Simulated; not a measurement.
**H₂I+ (singlet): correlated methods under varied settings at scale of all distances = 1.100**

Aim: run H₂I+ (singlet) at one geometry under a spread of methods and options, and see what each costs and gives.

Computed with an electronic-structure code, Gaussian basis. Level: the settings change from run to run.

8 further runs of the same task are left out: 7 that didn't finish, 1 set aside as unsound or not needed.

## (1) The system

The geometry derives from a PBE0/def2-TZVP stationary point (not a proven minimum). All distances are scaled together. No spin-orbit coupling is included. Elements past krypton take def2 core potentials.

3 atoms, charge 1, spin multiplicity 1.

Atoms are counted from 1 here; the program's logs count them from 0.

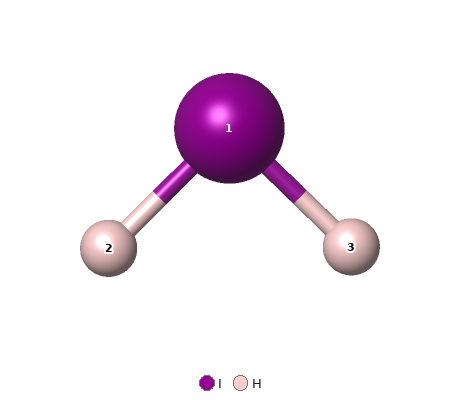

The structure; iodine purple, hydrogen pink; atoms are numbered from 1 in the order of the file.

## (2) BCCD(T) on RHF/def2-SVP

in.yaml

```yaml
crystal:
  periodic: [false, false, false]
  atoms:
    - {symbol: I, position_ang: [0.000000, -0.019645, 0.000000]}
    - {symbol: H, position_ang: [0.000000, 1.236677, -1.277551]}
    - {symbol: H, position_ang: [0.000000, 1.236729, 1.277500]}
basis:
  gaussian: {orbitals: def2-SVP}
total_charge: 1
magnetization: {spin_polarized: false}
correlation: {method: bccd_t, electrons: outside_noble_gas}
accuracy: high
```

Started as:

```bash
$ dft run in.yaml --threads 1 --pin off --events-out ev --progress --plain --max-ram 2393MiB
```

Output:

```text
Functional definition: HF
  name "HF"
  cite "Fock, Z. Phys. 61, 126 (1930) doi:10.1007/BF01340294"
  parent pbe
  exchange = exact_x
  correlation = 0
822 factors; integrals over basis functions are off by at most 2.6e-9 eV
mean field evaluation 1: about -8093.1910 eV, gradient 1.3e1 eV
mean field evaluation 2: about -8093.1948 eV, gradient 1.3e1 eV
mean field evaluation 4: about -8093.9459 eV, gradient 1.1e0 eV
mean field evaluation 8: about -8093.9543 eV, gradient 3.0e-3 eV
mean field evaluation 16: about -8093.8702 eV, gradient 5.4e0 eV
mean field -8093.95427385 eV, -297.4473332846 hartree, gradient 1.3e-8 eV, S^2 0.000000; 0 other end points of the search recorded, 0 dependent functions left out
9 core orbitals not correlated: weight in the atoms' cores, before any rotation towards them, 1.000 or more for the frozen orbitals, at most 0.000 for the correlated occupied ones
reference -8093.95427385 eV, -297.4473332846 hartree; 4, 4 occupied and 23, 23 virtual orbitals, 822 factors
second order -3.17690799 eV of doubles, -0.00000000 eV of singles
cycle   1  -3.59848974 eV  change   -4.2e-1 eV  update   5.5e-2
cycle   2  -3.77244016 eV  change   -1.7e-1 eV  update   2.2e-2
cycle   3  -3.78240392 eV  change   -1.0e-2 eV  update   5.3e-3
cycle   4  -3.78329072 eV  change   -8.9e-4 eV  update   1.7e-3
cycle   5  -3.78289408 eV  change    4.0e-4 eV  update   6.4e-4
cycle   6  -3.78270616 eV  change    1.9e-4 eV  update   1.9e-4
cycle   7  -3.78270389 eV  change    2.3e-6 eV  update   4.2e-5
cycle   8  -3.78270600 eV  change   -2.1e-6 eV  update   9.0e-6
cycle   9  -3.78270421 eV  change    1.8e-6 eV  update   2.0e-6
cycle  10  -3.78270472 eV  change   -5.1e-7 eV  update   5.8e-7
cycle  11  -3.78270476 eV  change   -4.5e-8 eV  update   1.4e-7
cycle  12  -3.78270468 eV  change    8.9e-8 eV  update   4.9e-8
cycle  13  -3.78270465 eV  change    2.6e-8 eV  update   2.0e-8
cycle  14  -3.78270464 eV  change    8.9e-9 eV  update   1.2e-8
cycle  15  -3.78270443 eV  change    2.1e-7 eV  update   8.1e-8
cycle  16  -3.78270436 eV  change    7.8e-8 eV  update   3.0e-8
cycle  17  -3.78270434 eV  change    1.2e-8 eV  update   7.4e-9
cycle  18  -3.78270435 eV  change   -1.9e-9 eV  update   2.1e-9
cycle  19  -3.78270435 eV  change  -5.9e-10 eV  update  6.2e-10
perturbative correction -0.08710507 eV, -0.0032010522 hartree
Total energy: -8097.82408326 eV, -297.5895461575 hartree
```

Run time: 1.4 s. Hardware: 1 thread of Arm Neoverse N1, shared host.

From the report: correlation -3.8698 eV; largest double amplitude 0.08.

## (3) NEVPT2(6,5)/def2-SVP

Changes to in.yaml since step 2:

```diff
@@ -9,4 +9,3 @@
 total_charge: 1
-magnetization: {spin_polarized: false}
-correlation: {method: bccd_t, electrons: outside_noble_gas}
-accuracy: high
+hamiltonian: {pseudopotentials: {relativity: scalar}}
+correlation: {method: sc_nevpt2, electrons: outside_noble_gas, active_space: {window: {electrons: 6, orbitals: 5}}}
```

Launched as before.

Output:

```text
Functional definition: HF
  name "HF"
  cite "Fock, Z. Phys. 61, 126 (1930) doi:10.1007/BF01340294"
  parent pbe
  exchange = exact_x
  correlation = 0
436 factors; integrals over basis functions are off by at most 8.4e-4 eV
mean field evaluation 1: about -8093.1903 eV, gradient 1.3e1 eV
mean field evaluation 2: about -8093.1944 eV, gradient 1.3e1 eV
mean field evaluation 4: about -8093.9460 eV, gradient 1.1e0 eV
mean field evaluation 8: about -8093.9545 eV, gradient 2.8e-3 eV
mean field -8093.95447091 eV, -297.4473405267 hartree, gradient 3.1e-6 eV, S^2 0.000000; 0 other end points of the search recorded, 0 dependent functions left out
reference -8093.95447091 eV, -297.4473405267 hartree; 13, 13 occupied and 23, 23 virtual orbitals, 436 factors
state -8095.23734907 eV, -297.4944854294 hartree
state -8095.23734907 eV, -297.4944854294 hartree; corrected -8097.40602595 eV, -297.5741828347 hartree
Total energy: -8097.40602595 eV, -297.5741828347 hartree
Relativity: scalar
```

Run time: 1.3 s. Hardware: 1 thread of Arm Neoverse N1, shared host.

From the report: 52 determinants; active occupations 2.00, 1.95, 1.94, 0.06, 0.05.

## (4) CASSCF(4,4)/def2-SVP

Changes to in.yaml since step 3:

```diff
@@ -9,3 +9,4 @@
 total_charge: 1
-hamiltonian: {pseudopotentials: {relativity: scalar}}
-correlation: {method: sc_nevpt2, electrons: outside_noble_gas, active_space: {window: {electrons: 6, orbitals: 5}}}
+correlation: {active_space: {window: {electrons: 4, orbitals: 4}}}
+scf: {lower_state_search: off}
+output: {forces: true}
```

Same command.

Output:

```text
Functional definition: HF
  name "HF"
  cite "Fock, Z. Phys. 61, 126 (1930) doi:10.1007/BF01340294"
  parent pbe
  exchange = exact_x
  correlation = 0
these checks for a lower state are left out or cut short: stability, starts, cluster_reference, orbital_swaps, neighbouring_geometries, increment
436 factors; integrals over basis functions are off by at most 8.4e-4 eV
mean field evaluation 1: about -8093.1901 eV, gradient 1.3e1 eV
mean field evaluation 2: about -8093.1942 eV, gradient 1.3e1 eV
mean field evaluation 4: about -8093.9459 eV, gradient 1.1e0 eV
mean field evaluation 8: about -8093.9542 eV, gradient 2.8e-3 eV
mean field -8093.95424727 eV, -297.4473323078 hartree, gradient 3.1e-6 eV, S^2 0.000000; 0 other end points of the search recorded, 0 dependent functions left out
reference -8093.95424727 eV, -297.4473323078 hartree; 13, 13 occupied and 23, 23 virtual orbitals, 436 factors
state -8094.78480240 eV, -297.4778546459 hartree
the calculation of the forces begins
WARN: the results are in doubt because the forces break the atoms' symmetry
Total energy: -8094.78480240 eV, -297.4778546459 hartree
Atom 0 at     0.000000    -0.019645     0.000000 Å, force    -0.000000     3.198191    -0.382376 eV/Å
Atom 1 at     0.000000     1.236677    -1.277551 Å, force     0.000000    -1.787050     1.796165 eV/Å
Atom 2 at     0.000000     1.236729     1.277500 Å, force     0.000000    -1.411141    -1.413789 eV/Å
Dipole moment:    -0.000000     0.391965    -0.017755 e Å
In doubt: the forces break the atoms' symmetry
Checks for a lower state left out: stability, starts, cluster_reference, orbital_swaps, neighbouring_geometries, increment
```

It took 1.4 s on 1 thread of Arm Neoverse N1, shared host.

From the report: 36 determinants; active occupations 1.99, 1.95, 0.05, 0.01. The program marks this result as in doubt; its last lines say why.

## (5) BCCD(T) on UHF/def2-SVP

Changes to in.yaml since step 4:

```diff
@@ -9,4 +9,4 @@
 total_charge: 1
-correlation: {active_space: {window: {electrons: 4, orbitals: 4}}}
-scf: {lower_state_search: off}
-output: {forces: true}
+magnetization: {spin_polarized: true, initial_magnetization: 0}
+hamiltonian: {pseudopotentials: {relativity: scalar}}
+correlation: {method: bccd_t, electrons: all}
```

The command is unchanged.

Output:

```text
Functional definition: HF
  name "HF"
  cite "Fock, Z. Phys. 61, 126 (1930) doi:10.1007/BF01340294"
  parent pbe
  exchange = exact_x
  correlation = 0
436 factors; integrals over basis functions are off by at most 8.4e-4 eV
mean field evaluation 1: about -8093.1509 eV, gradient 9.2e0 eV
mean field evaluation 2: about -8093.1811 eV, gradient 9.3e0 eV
mean field evaluation 4: about -8093.9465 eV, gradient 8.1e-1 eV
mean field evaluation 8: about -8093.9545 eV, gradient 1.9e-3 eV
mean field evaluation 16: about -8093.9119 eV, gradient 1.5e-1 eV
mean field -8093.95447091 eV, -297.4473405267 hartree, gradient 1.2e-6 eV, S^2 0.000000; 0 other end points of the search recorded, 0 dependent functions left out
reference -8093.95447091 eV, -297.4473405267 hartree; 13, 13 occupied and 23, 23 virtual orbitals, 436 factors
second order -4.14832514 eV of doubles, -0.00000000 eV of singles
cycle   1  -4.49395542 eV  change   -3.5e-1 eV  update   5.5e-2
cycle   2  -4.66671552 eV  change   -1.7e-1 eV  update   2.2e-2
cycle   3  -4.68123985 eV  change   -1.5e-2 eV  update   6.3e-3
cycle   4  -4.68220518 eV  change   -9.7e-4 eV  update   1.9e-3
cycle   5  -4.68196492 eV  change    2.4e-4 eV  update   7.1e-4
cycle   6  -4.68173665 eV  change    2.3e-4 eV  update   2.4e-4
cycle   7  -4.68170104 eV  change    3.6e-5 eV  update   5.1e-5
cycle   8  -4.68170907 eV  change   -8.0e-6 eV  update   9.4e-6
perturbative correction -0.11407973 eV, -0.0041923527 hartree
Total energy: -8098.75025971 eV, -297.6235825143 hartree
Relativity: scalar
```

Run time: 2.7 s. Hardware: 1 thread of Arm Neoverse N1, shared host.

From the report: ⟨S²⟩ of the determinant 0.000 (pure singlet: 0.00); correlation -4.7958 eV; largest double amplitude 0.08.

## (6) BCCD(T)/def2-SVP

in.yaml

```yaml
crystal:
  periodic: [false, false, false]
  atoms:
    - {symbol: I, position_ang: [0.000000, -0.019645, 0.000000]}
    - {symbol: H, position_ang: [0.000000, 1.236677, -1.277551]}
    - {symbol: H, position_ang: [0.000000, 1.236729, 1.277500]}
basis:
  gaussian: {orbitals: def2-SVP, fitting: {mean_field: def2-universal-jkfit}}
total_charge: 1
magnetization: {spin_polarized: false}
hamiltonian: {xc: {name: PBE0}}
correlation: {method: bccd_t, electrons: valence}
accuracy: high
output: {forces: true}
```

The command is unchanged.

Output:

```text
Functional definition: PBE0
  name "PBE0"
  cite "Adamo & Barone, J. Chem. Phys. 110, 6158 (1999) doi:10.1063/1.478522"
  cite "Perdew, Burke & Ernzerhof, Phys. Rev. Lett. 77, 3865 (1996) doi:10.1103/PhysRevLett.77.3865"
  parent pbe
  parameter a = 0.25
  parameter kappa = 0.804
  parameter beta = 0.06672455060314922
  exchange = (1 - a)*pbe_x(kappa = kappa, mu = beta*pi^2/3) + a*exact_x
  correlation = pbe_c(beta = beta)
254 factors; integrals over basis functions are off by at most 4.5e-1 eV
mean field evaluation 1: about -8122.9144 eV, gradient 1.4e1 eV
mean field evaluation 2: about -8122.9140 eV, gradient 1.4e1 eV
mean field evaluation 4: about -8123.5414 eV, gradient 1.1e0 eV
mean field evaluation 8: about -8123.5459 eV, gradient 8.2e-4 eV
mean field evaluation 16: about -8123.5459 eV, gradient 1.2e-8 eV
mean field -8123.54588175 eV, -298.5348048172 hartree, gradient 1.2e-8 eV, S^2 0.000000; 0 other end points of the search recorded, 0 dependent functions left out
4 core orbitals not correlated: weight in the atoms' cores, before any rotation towards them, 1.000 or more for the frozen orbitals, at most 0.000 for the correlated occupied ones
reference -8093.78273222 eV, -297.4410292461 hartree; 9, 9 occupied and 23, 23 virtual orbitals, 254 factors
second order -3.86906845 eV of doubles, -0.13186427 eV of singles
cycle   1  -4.28578476 eV  change   -2.9e-1 eV  update   4.9e-2
cycle   2  -4.44047234 eV  change   -1.5e-1 eV  update   2.0e-2
cycle   3  -4.45443430 eV  change   -1.4e-2 eV  update   5.1e-3
cycle   4  -4.45550685 eV  change   -1.1e-3 eV  update   1.5e-3
cycle   5  -4.45553821 eV  change   -3.1e-5 eV  update   5.2e-4
cycle   6  -4.45544769 eV  change    9.1e-5 eV  update   1.9e-4
cycle   7  -4.45545013 eV  change   -2.4e-6 eV  update   4.0e-5
cycle   8  -4.45545398 eV  change   -3.9e-6 eV  update   9.0e-6
cycle   9  -4.45545244 eV  change    1.5e-6 eV  update   2.1e-6
cycle  10  -4.45545266 eV  change   -2.3e-7 eV  update   5.9e-7
cycle  11  -4.45545227 eV  change    4.0e-7 eV  update   1.8e-7
cycle  12  -4.45545225 eV  change    1.9e-8 eV  update   6.3e-8
cycle  13  -4.45545228 eV  change   -2.8e-8 eV  update   2.3e-8
cycle  14  -4.45545228 eV  change  -2.6e-10 eV  update   1.4e-8
cycle  15  -4.45545252 eV  change   -2.4e-7 eV  update   7.5e-8
cycle  16  -4.45545258 eV  change   -6.6e-8 eV  update   2.7e-8
cycle  17  -4.45545261 eV  change   -2.6e-8 eV  update   6.5e-9
cycle  18  -4.45545261 eV  change   -3.1e-9 eV  update   1.6e-9
cycle  19  -4.45545261 eV  change  -7.5e-10 eV  update  5.1e-10
perturbative correction -0.10283927 eV, -0.0037792734 hartree
the calculation of the forces begins
Total energy: -8098.34102410 eV, -297.6085433830 hartree
Atom 0 at     0.000000    -0.019645     0.000000 Å, force     0.000000     2.936368    -0.000060 eV/Å
Atom 1 at     0.000000     1.236677    -1.277551 Å, force    -0.000000    -1.468153     1.523674 eV/Å
Atom 2 at     0.000000     1.236729     1.277500 Å, force     0.000000    -1.468215    -1.523614 eV/Å
Dipole moment:    -0.000000     0.367025    -0.000007 e Å
```

It took 6.5 s on 1 thread of Arm Neoverse N1, shared host.

From the report: correlation -4.5583 eV; largest double amplitude 0.08.

[end of part 1 of 2]
